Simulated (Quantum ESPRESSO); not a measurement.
# Atomic motion in the optical modes of Ca₂Pb

Ca₂Pb in the cubic space group Fm3̄m. Drawn is one of the zone-centre modes. The arrows give direction and relative size of each atom's displacement. Modes computed with PBEsol in Quantum ESPRESSO, at the computed lattice constants.

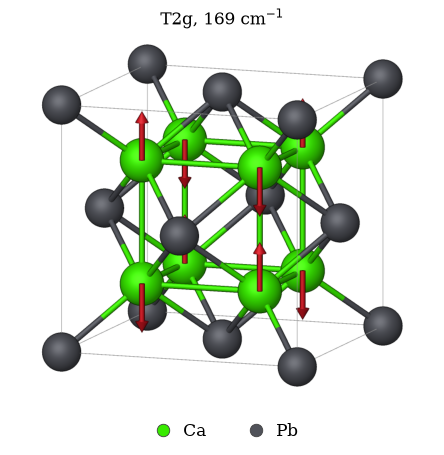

The T2g mode at 169 cm⁻¹ is threefold, so the motion can also point elsewhere; in it the Pb atom stays at rest and the Ca atoms move. It absorbs no infrared light.

The structure is taken as given: this run doesn't tell whether it is the form that the compound takes at room conditions.

Measured cost of this study's runs, whether or not they are used above (PBEsol, Ca2Pb, 3 atoms, k-mesh 6×6×6, cutoff 88 Ry), on shared hosts:

| program | run | hardware | wall time |
| --- | --- | --- | --- |
| Quantum ESPRESSO's pw.x | SCF | 4 MPI ranks of Arm Neoverse V2 | 17 s |
| Quantum ESPRESSO's ph.x | phonons by linear response | 4 MPI ranks of Arm Neoverse V2 | 10 min |
| Quantum ESPRESSO's dynmat.x | zone-centre modes, IR and Raman | 1 thread of Arm Neoverse V2 | 0.47 s |

Each time is that of one step. Some steps read the files of earlier runs, which need not all be listed here.

[This study's Quantum ESPRESSO runs used version 7.5.]
